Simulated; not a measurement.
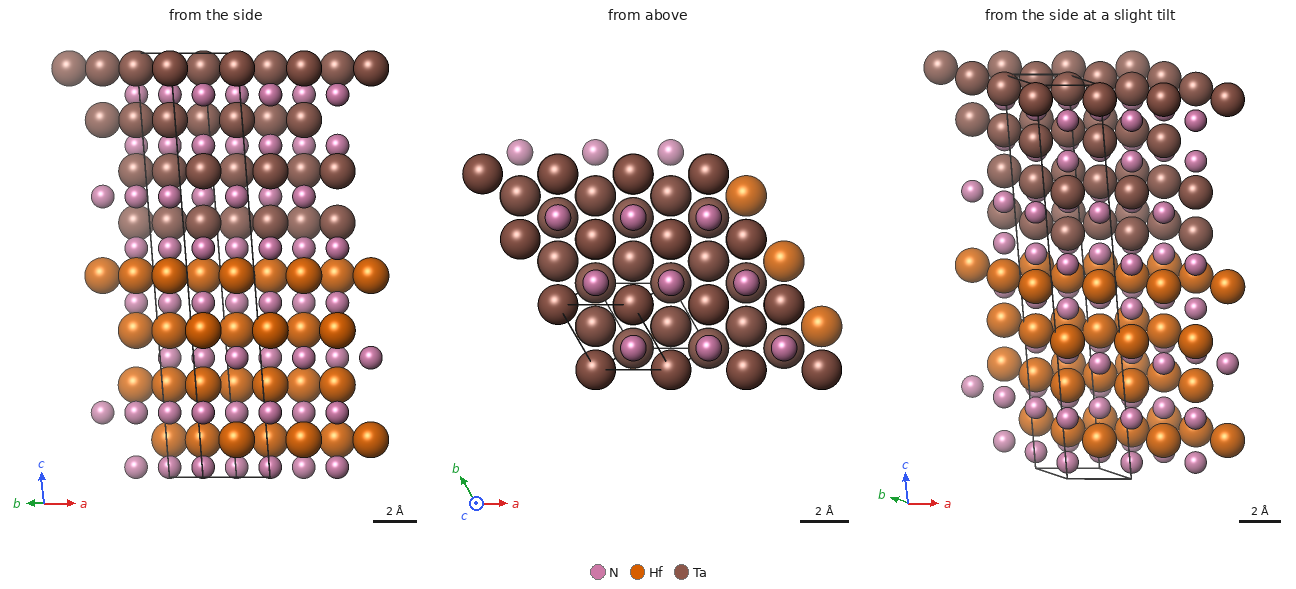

A spheres-only picture of a periodic stack of two materials, seen from the side, from above and from the side at a slight tilt; the box is the simulation cell in a reduced setting, and 3×3 cells are drawn in the plane (a layer on the cell's face shows at both ends).

**Name the layers and the planes on which they meet.**

HfN (1 1 1) (Fm-3m, 8 atoms) and TaN (1 1 1) (Fm-3m, 8 atoms).

**Give the in-plane cell and the period of the stack.**

The in-plane vectors are 3.18 and 3.18 Å long, those of HfN, to which TaN is strained; the stack repeats after 20.1 Å.

The atoms and the stacking vector were relaxed with the program, DFT PBEsol, scalar-relativistic, plane waves, PAW, the in-plane cell held. The two parents, named as they started, are listed structures, not always the stable forms, and thin layers can change their stacking on relaxation.

Time and hardware: the PBEsol cell relaxation behind this (16 atoms in its input) took 8.9 min on 2 threads of Arm Neoverse V2, with a peak memory of 1.5 GiB. The host was shared with other jobs. The program was a development build.
